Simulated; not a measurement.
# MnGa₂S₄: which moments are parallel?

MnGa₂S₄, trigonal, space group R3m (No. 160). Collinear spins, LDA+U. Arrows show the moments; their direction in space is only a way to draw them. Other atoms are drawn small. Thin lines mark a cell that repeats in the calculation.

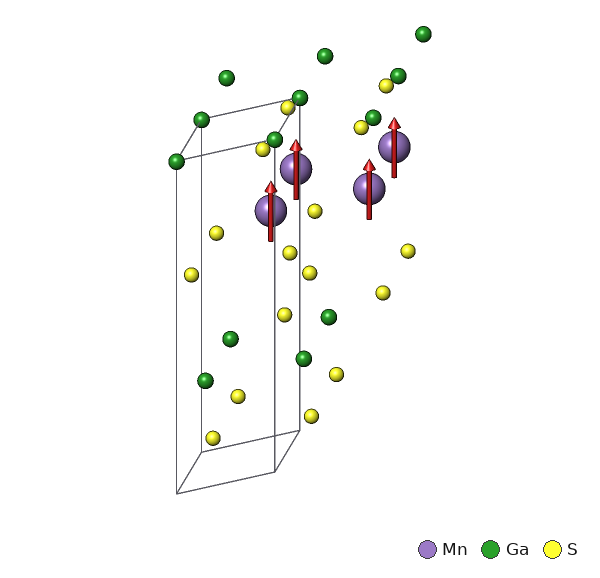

The Mn atoms carry 4.00 μB each, as the program attributes them to the atoms. The cell that ran holds one such atom, so the moments of all Mn atoms are parallel by construction. One run doesn't tell whether another order has a lower energy.

Measured cost: 67 s on 4 threads of Arm Neoverse V2, shared host (SCF, LDA+U, spin-polarised, MnGa2S4, 7 atoms, k-mesh 8×8×8, cutoff 420 eV).
